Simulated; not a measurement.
# CH3Cl2FMoOS: single points with varied inputs

Aim: run CH3Cl2FMoOS under a spread of inputs, and see what each costs and gives.

Program: an electronic-structure code, Gaussian basis. Level of theory: the settings change from run to run. These are calculated values, not measurements.

## (1) The molecule

The geometry comes from an earlier relaxation with PBE0-D4 in a triple-zeta def2 set; it is a stationary point, not always the lowest conformer. Mo takes a core potential in def2 sets; no spin-orbit term is included.

SMILES `C[O][Mo]([F])(=[S])([Cl])[Cl]`, 10 atoms, charge 0, spin multiplicity 1.

Atoms are counted from 1 here; the program's logs count them from 0.

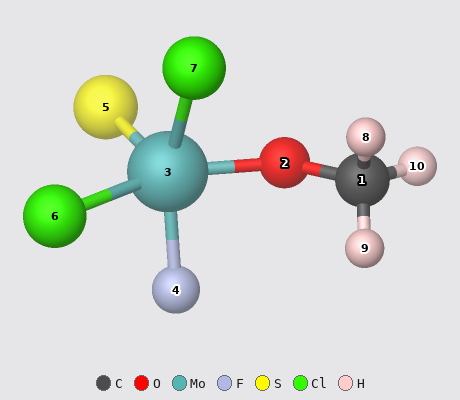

The geometry (carbon dark grey, oxygen red, molybdenum teal, fluorine light blue, sulfur yellow, chlorine green, hydrogen pink); atoms are numbered from 1 in the order of the file.

## (2) B3LYP/def2-mTZVPP

Set apart from the defaults: unrestricted orbitals, D3(BJ) dispersion, high accuracy.

in.yaml

```yaml
crystal:
  periodic: [false, false, false]
  atoms:
    - {symbol: C, position_ang: [0.469126, -1.670043, -0.114741]}
    - {symbol: O, position_ang: [-0.063077, -0.502502, -0.672814]}
    - {symbol: Mo, position_ang: [-0.436987, 1.180563, -0.056483]}
    - {symbol: F, position_ang: [-2.034553, 0.495470, 0.604571]}
    - {symbol: S, position_ang: [-0.855080, 2.278564, -1.758237]}
    - {symbol: Cl, position_ang: [-0.659777, 2.705817, 1.628080]}
    - {symbol: Cl, position_ang: [1.828227, 1.372454, 0.296758]}
    - {symbol: H, position_ang: [1.495500, -1.468546, 0.213781]}
    - {symbol: H, position_ang: [-0.131402, -1.993885, 0.740963]}
    - {symbol: H, position_ang: [0.471122, -2.448993, -0.878980]}
basis:
  gaussian: {orbitals: def2-mTZVPP}
magnetization: {spin_polarized: true, initial_magnetization: 0}
hamiltonian: {xc: {name: B3LYP}, dispersion: d3bj}
accuracy: high
output: {forces: true}
```

On the command line:

```sh
$ dft run in.yaml --threads 2 --pin off --events-out ev --progress --plain --max-ram 32768MiB --backend cpu
```

Log, shortened:

```text
Functional definition: B3LYP
  name "B3LYP"
  cite "Stephens, Devlin, Chabalowski & Frisch, J. Phys. Chem. 98, 11623 (1994) doi:10.1021/j100096a001"
  cite "Becke, Phys. Rev. A 38, 3098 (1988) doi:10.1103/PhysRevA.38.3098"
  cite "Lee, Yang & Parr, Phys. Rev. B 37, 785 (1988) doi:10.1103/PhysRevB.37.785"
  cite "Vosko, Wilk & Nusair, Can. J. Phys. 58, 1200 (1980) doi:10.1139/p80-159"
[...]
3941 factors; integrals over basis functions are off by at most 6.4e-8 eV
[...]
mean field -43596.41632245 eV, -1602.1387491378 hartree, gradient 8.2e-8 eV, S^2 0.000000; 0 other end points of the search recorded, 0 dependent functions left out
[...]
reference -43596.41637272 eV, -1602.1387509850 hartree; 45, 45 occupied and 151, 151 virtual orbitals, 3941 factors
Total energy: -43597.16588863 eV, -1602.1662951869 hartree
Atom 0 at     0.469126    -1.670043    -0.114741 Å, force     0.150944    -0.335225     0.158095 eV/Å
Atom 1 at    -0.063077    -0.502502    -0.672814 Å, force     0.059808    -0.692958    -0.549713 eV/Å
Atom 2 at    -0.436987     1.180563    -0.056483 Å, force     0.326409     0.234000     0.341153 eV/Å
Atom 3 at    -2.034553     0.495470     0.604571 Å, force    -0.922189    -0.398301     0.371625 eV/Å
Atom 4 at    -0.855080     2.278564    -1.758237 Å, force    -0.250865     0.617566    -0.986361 eV/Å
Atom 5 at    -0.659777     2.705817     1.628080 Å, force    -0.108330     0.513897     0.567651 eV/Å
Atom 6 at     1.828227     1.372454     0.296758 Å, force     0.752187     0.052220     0.098474 eV/Å
Atom 7 at     1.495500    -1.468546     0.213781 Å, force    -0.004305     0.004706     0.000048 eV/Å
Atom 8 at    -0.131402    -1.993885     0.740963 Å, force    -0.003677     0.007229     0.002435 eV/Å
Atom 9 at     0.471122    -2.448993    -0.878980 Å, force     0.000018    -0.003134    -0.003408 eV/Å
Dipole moment:     0.159748    -0.589371    -0.266901 e Å
```

It took 42 s on 2 threads of AMD EPYC 7R13, shared host; peak memory 1.9 GiB.

Largest force 1.190 eV/Å, dipole 3.20 D, ⟨S²⟩ 0.000.

## (3) PBE0/def2-SVPD

This run has multiplicity 3, coordinates scaled by 1.05, high accuracy.

in.yaml

```yaml
crystal:
  periodic: [false, false, false]
  atoms:
    - {symbol: C, position_ang: [0.492582, -1.753545, -0.120478]}
    - {symbol: O, position_ang: [-0.066230, -0.527628, -0.706455]}
    - {symbol: Mo, position_ang: [-0.458836, 1.239591, -0.059307]}
    - {symbol: F, position_ang: [-2.136281, 0.520244, 0.634800]}
    - {symbol: S, position_ang: [-0.897834, 2.392493, -1.846149]}
    - {symbol: Cl, position_ang: [-0.692766, 2.841108, 1.709485]}
    - {symbol: Cl, position_ang: [1.919639, 1.441076, 0.311596]}
    - {symbol: H, position_ang: [1.570275, -1.541974, 0.224470]}
    - {symbol: H, position_ang: [-0.137972, -2.093579, 0.778011]}
    - {symbol: H, position_ang: [0.494678, -2.571443, -0.922929]}
basis:
  gaussian: {orbitals: def2-SVPD}
magnetization: {spin_polarized: true, initial_magnetization: 2}
hamiltonian: {xc: {name: PBE0}}
accuracy: high
```

The command is unchanged.

Log, shortened:

```text
Functional definition: PBE0
  name "PBE0"
  cite "Adamo & Barone, J. Chem. Phys. 110, 6158 (1999) doi:10.1063/1.478522"
  cite "Perdew, Burke & Ernzerhof, Phys. Rev. Lett. 77, 3865 (1996) doi:10.1103/PhysRevLett.77.3865"
  parent pbe
[...]
4092 factors; integrals over basis functions are off by at most 4.5e-9 eV
[...]
mean field -43555.45650105 eV, -1600.6335034649 hartree, gradient 5.7e-8 eV, S^2 2.019364; 7 other end points of the search recorded, 0 dependent functions left out
reference -43555.45650477 eV, -1600.6335036014 hartree; 46, 44 occupied and 159, 161 virtual orbitals, 4092 factors
Total energy: -43555.45650477 eV, -1600.6335036014 hartree
```

Wall time 2.9 min (2 threads of AMD EPYC 7R13, shared host); peak memory 2 GiB.

⟨S²⟩ 2.019.

## (4) rPW86-PBE/cc-pVTZ-DK

Options: unrestricted orbitals.

in.yaml

```yaml
crystal:
  periodic: [false, false, false]
  atoms:
    - {symbol: C, position_ang: [0.469126, -1.670043, -0.114741]}
    - {symbol: O, position_ang: [-0.063077, -0.502502, -0.672814]}
    - {symbol: Mo, position_ang: [-0.436987, 1.180563, -0.056483]}
    - {symbol: F, position_ang: [-2.034553, 0.495470, 0.604571]}
    - {symbol: S, position_ang: [-0.855080, 2.278564, -1.758237]}
    - {symbol: Cl, position_ang: [-0.659777, 2.705817, 1.628080]}
    - {symbol: Cl, position_ang: [1.828227, 1.372454, 0.296758]}
    - {symbol: H, position_ang: [1.495500, -1.468546, 0.213781]}
    - {symbol: H, position_ang: [-0.131402, -1.993885, 0.740963]}
    - {symbol: H, position_ang: [0.471122, -2.448993, -0.878980]}
basis:
  gaussian: {orbitals: cc-pVTZ-DK}
magnetization: {spin_polarized: true, initial_magnetization: 0}
hamiltonian: {xc: {name: rPW86-PBE}}
```

On the command line:

```sh
$ dft run in.yaml --threads 2 --pin off --events-out ev --progress --plain --max-ram 32768MiB --backend cuda --devices 0, --max-vram 18GiB
```

Log:

```text
Functional definition: rPW86-PBE
  name "rPW86-PBE"
  cite "Murray, Lee & Langreth, J. Chem. Theory Comput. 5, 2754 (2009) doi:10.1021/ct900365q"
  cite "Perdew, Burke & Ernzerhof, Phys. Rev. Lett. 77, 3865 (1996) doi:10.1103/PhysRevLett.77.3865"
  parent pbe
  exchange = rpw86_x
  correlation = pbe_c
2084 factors; their error is unknown
mean field evaluation 1: about -152078.1273 eV, gradient 5.6e1 eV
mean field evaluation 2: about -151839.1903 eV, gradient 2.4e2 eV
mean field evaluation 4: about -152066.9976 eV, gradient 7.8e1 eV
mean field evaluation 8: about -152089.7336 eV, gradient 1.7e0 eV
mean field evaluation 16: about -152089.6649 eV, gradient 7.1e-2 eV
mean field -152089.66492744 eV, -5589.1920960059 hartree, gradient 4.0e-5 eV, S^2 0.000000; 0 other end points of the search recorded, 0 dependent functions left out
reference -152089.66509077 eV, -5589.1921020082 hartree; 59, 59 occupied and 252, 252 virtual orbitals, 2084 factors
Total energy: -152089.66509077 eV, -5589.1921020082 hartree
Relativity: scalar
```

Wall time 12 s (1 × H100 (card shared with other runs) with 2 threads of AMD EPYC 7R13, shared host); peak host memory 1.1 GiB.

⟨S²⟩ 0.000.

## (5) PBE0/ANO-RCC-VTZP

Set apart from the defaults: multiplicity 3, D4 dispersion, the search for lower states set to light.

Changes to in.yaml since step 4:

```diff
@@ -14,4 +14,6 @@
 basis:
-  gaussian: {orbitals: cc-pVTZ-DK}
-magnetization: {spin_polarized: true, initial_magnetization: 0}
-hamiltonian: {xc: {name: rPW86-PBE}}
+  gaussian: {orbitals: ANO-RCC-VTZP}
+magnetization: {spin_polarized: true, initial_magnetization: 2}
+hamiltonian: {xc: {name: PBE0}, dispersion: d4}
+scf: {lower_state_search: light}
+output: {forces: true}
```

Same command.

Log, shortened:

```text
Functional definition: PBE0
  name "PBE0"
  cite "Adamo & Barone, J. Chem. Phys. 110, 6158 (1999) doi:10.1063/1.478522"
  cite "Perdew, Burke & Ernzerhof, Phys. Rev. Lett. 77, 3865 (1996) doi:10.1103/PhysRevLett.77.3865"
  parent pbe
[...]
2653 factors; their error is unknown
[...]
mean field -151985.14652116 eV, -5585.3511154202 hartree, gradient 8.6e-6 eV, S^2 2.015781; 7 other end points of the search recorded, 0 dependent functions left out
[...]
reference -151985.14658029 eV, -5585.3511175934 hartree; 60, 58 occupied and 242, 244 virtual orbitals, 2653 factors
Total energy: -151985.48138623 eV, -5585.3634214845 hartree
Relativity: scalar
Atom 0 at     0.469126    -1.670043    -0.114741 Å, force     0.362401     0.306026    -0.106505 eV/Å
Atom 1 at    -0.063077    -0.502502    -0.672814 Å, force    -0.211682    -1.640588     0.027993 eV/Å
Atom 2 at    -0.436987     1.180563    -0.056483 Å, force     0.800277     0.044186     2.190549 eV/Å
Atom 3 at    -2.034553     0.495470     0.604571 Å, force    -0.226274    -0.532245     0.221117 eV/Å
Atom 4 at    -0.855080     2.278564    -1.758237 Å, force    -0.579123     1.769953    -2.468798 eV/Å
Atom 5 at    -0.659777     2.705817     1.628080 Å, force    -0.175213     0.357437     0.188527 eV/Å
Atom 6 at     1.828227     1.372454     0.296758 Å, force     0.212276    -0.054270     0.107581 eV/Å
Atom 7 at     1.495500    -1.468546     0.213781 Å, force    -0.035623    -0.162644    -0.046176 eV/Å
Atom 8 at    -0.131402    -1.993885     0.740963 Å, force    -0.101386    -0.033620    -0.117220 eV/Å
Atom 9 at     0.471122    -2.448993    -0.878980 Å, force    -0.045653    -0.054235     0.002933 eV/Å
Dipole moment:     0.094086    -0.396931    -0.453457 e Å
```

Run time: 28 s. Hardware: 1 × H100 (card shared with other runs) with 2 threads of AMD EPYC 7R13, shared host; peak host memory 1.5 GiB.

Largest force 3.092 eV/Å, dipole 2.93 D, ⟨S²⟩ 2.016.

## (6) PBEsol/x2c-TZVPPall

Options: atoms shaken by 0.03 Å, D4 dispersion, the search for lower states set to off.

in.yaml

```yaml
crystal:
  periodic: [false, false, false]
  atoms:
    - {symbol: C, position_ang: [0.458778, -1.633453, -0.104995]}
    - {symbol: O, position_ang: [-0.055055, -0.505530, -0.653020]}
    - {symbol: Mo, position_ang: [-0.445486, 1.179886, -0.085996]}
    - {symbol: F, position_ang: [-2.023140, 0.504850, 0.598226]}
    - {symbol: S, position_ang: [-0.847482, 2.311963, -1.766969]}
    - {symbol: Cl, position_ang: [-0.684073, 2.679292, 1.611711]}
    - {symbol: Cl, position_ang: [1.861918, 1.362050, 0.259723]}
    - {symbol: H, position_ang: [1.543782, -1.478907, 0.228957]}
    - {symbol: H, position_ang: [-0.149431, -1.981050, 0.758852]}
    - {symbol: H, position_ang: [0.557409, -2.442102, -0.865943]}
basis:
  gaussian: {orbitals: x2c-TZVPPall}
hamiltonian: {xc: {name: PBEsol}, dispersion: d4}
scf: {lower_state_search: off}
output: {forces: true}
```

Launched as before.

Log, shortened:

```text
Functional definition: PBEsol
  name "PBEsol"
  cite "Perdew et al., Phys. Rev. Lett. 100, 136406 (2008) doi:10.1103/PhysRevLett.100.136406"
  cite "Perdew, Burke & Ernzerhof, Phys. Rev. Lett. 77, 3865 (1996) doi:10.1103/PhysRevLett.77.3865"
  parent pbesol
[...]
2081 factors; their error is unknown
[...]
mean field -151851.31331667 eV, -5580.4328358705 hartree, gradient 2.7e-6 eV, S^2 0.000000; 0 other end points of the search recorded, 0 dependent functions left out
[...]
reference -151851.31338353 eV, -5580.4328383276 hartree; 59, 59 occupied and 281, 281 virtual orbitals, 2081 factors
Total energy: -151851.45133237 eV, -5580.4379078539 hartree
Relativity: scalar
Atom 0 at     0.458778    -1.633453    -0.104995 Å, force     1.528252    -1.472370     0.544046 eV/Å
Atom 1 at    -0.055055    -0.505530    -0.653020 Å, force    -0.218257     0.258434    -0.917250 eV/Å
Atom 2 at    -0.445486     1.179886    -0.085996 Å, force     0.902530     0.621598     1.103073 eV/Å
Atom 3 at    -2.023140     0.504850     0.598226 Å, force    -0.519918    -0.279738     0.039701 eV/Å
Atom 4 at    -0.847482     2.311963    -1.766969 Å, force    -0.179396     0.293207    -0.671373 eV/Å
Atom 5 at    -0.684073     2.679292     1.611711 Å, force     0.142172     0.115895    -0.009532 eV/Å
Atom 6 at     1.861918     1.362050     0.259723 Å, force    -0.483939    -0.001278    -0.032953 eV/Å
Atom 7 at     1.543782    -1.478907     0.228957 Å, force    -0.937129     0.245066    -0.027558 eV/Å
Atom 8 at    -0.149431    -1.981050     0.758852 Å, force     0.175992     0.009849    -0.146961 eV/Å
Atom 9 at     0.557409    -2.442102    -0.865943 Å, force    -0.410306     0.209338     0.118808 eV/Å
Dipole moment:     0.118150    -0.596047    -0.212054 e Å
Checks for a lower state left out: stability, starts, cluster_reference, orbital_swaps, neighbouring_geometries, increment
```

Run time: 6.5 s. Hardware: 1 × H100 (card shared with other runs) with 2 threads of AMD EPYC 7R13, shared host; peak host memory 0.88 GiB.

Largest force 2.191 eV/Å, dipole 3.09 D.

(Part 1 of 2 ends here.)
